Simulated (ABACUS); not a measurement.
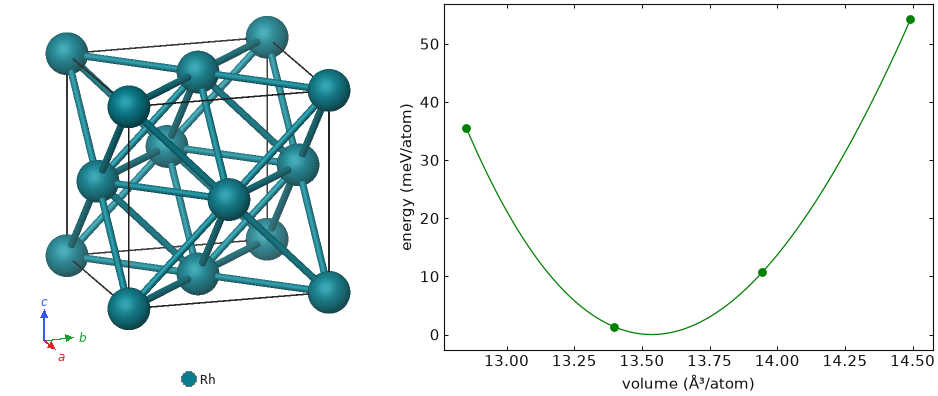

The picture above shows the energy against volume for Rh, space group Fm-3m (No. 225). The conventional cell is drawn beside the plot.

Starting cell:
```yaml
crystal:
  lattice:
    - [0.00000, 1.89785, 1.89785]
    - [1.89785, 0.00000, 1.89785]
    - [1.89785, 1.89785, 0.00000]
  atoms:
    - { symbol: Rh, position: [0.00000, 0.00000, 0.00000] }
```

How it was computed, with ABACUS 3.10.1: DFT in plane waves or numerical atomic orbitals with pseudopotentials, no spin polarisation; energies at scaled volumes of the given cell, shape and fractions fixed, counted from the fit's minimum, third-order Birch-Murnaghan fit. Level: PBEsol.

- k mesh: 10×10×10
- occupations: Fermi–Dirac
- smearing width: 0.05 eV
- potentials: PseudoDojo NC SR 0.5 PBE stringent
- wave cutoff: 1211 eV
- density cutoff: 4844 eV
- program settings: basis pw

This calculation gives: equilibrium volume 13.54 Å³/atom and bulk modulus 296 GPa.

Now the level changes from PBEsol to revPBE. What happens?

The equilibrium volume rises from 13.54 to 14.25 Å³/atom (+5.2 %) and the bulk modulus falls from 296 to 244 GPa (−18 %).

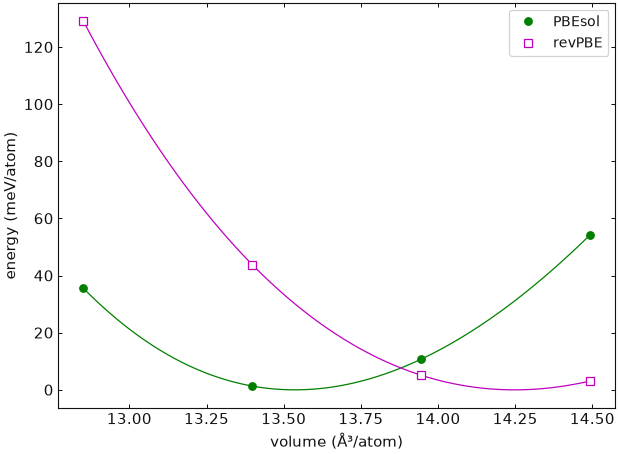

The two results together.

V0 and the bulk modulus come from third-order Birch–Murnaghan fits.

Wall-clock times, where recorded: PBEsol equation of state (4 runs), 2.7 to 3.9 s each on 4 MPI ranks of Intel Xeon Platinum 8488C (Sapphire Rapids); revPBE equation of state (4 runs), 4.6 to 9.6 s each on 4 MPI ranks of Intel Xeon Platinum 8259CL (Skylake/Cascade Lake). This isn't a like-for-like benchmark. The hosts were shared, so the times are rough.
